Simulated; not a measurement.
# Optical absorption of BAs by r²SCAN, PBE and LDA

BAs, cubic, space group F4̄3m (No. 216), a = 4.777 Å. The same cell was run with r²SCAN, PBE and LDA on 12 × 12 × 12 k-points with the bands interpolated in between, for independent particles. The plot shows ε₂.

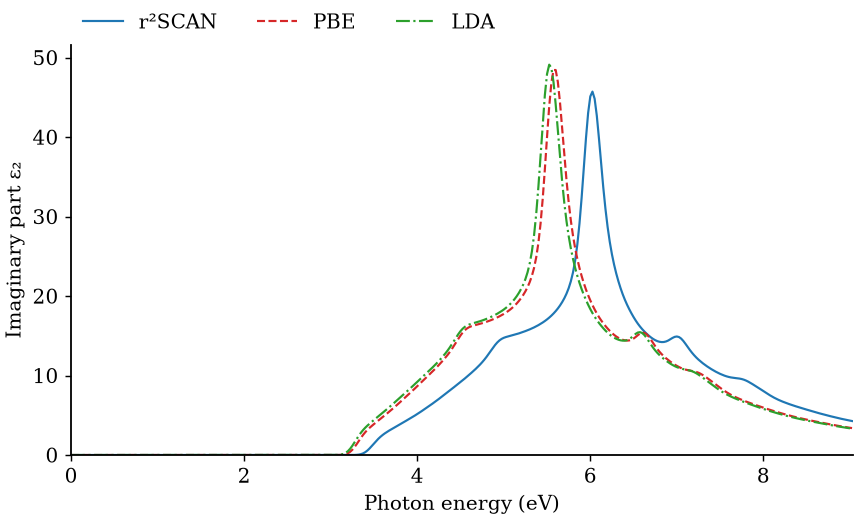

| functional | smallest vertical gap (eV) | ε∞ | one peak of ε₂ (eV) |
| --- | --- | --- | --- |
| r²SCAN | 3.44 | 9.31 | 6.0 |
| PBE | 3.28 | 10.10 | 5.6 |
| LDA | 3.25 | 10.24 | 5.5 |

r²SCAN opens the widest vertical gap, 3.44 eV, 0.19 eV more than LDA, and has the lowest ε∞. Excitons are missing, so measured absorption is stronger near its onset. Local fields are left out. With r²SCAN the smallest gap of all, 1.38 eV, is indirect; the weak absorption that sets in there needs phonons and is missing here. All of these functionals as a rule give too small a gap.

Values given without a source come from calculations.

Run times and hardware (SCF, optical response and bands, BAs, 2 atoms, k-mesh 8×8×8, dense mesh 12×12×12), all on 2 threads of Intel Xeon at 2.80GHz (Skylake/Cascade Lake), shared host:

| level | cutoff | wall time |
| --- | --- | --- |
| LDA | 420 eV | 17 s |
| r2SCAN | 500 eV | 25 s |
| PBE | 420 eV | 26 s |
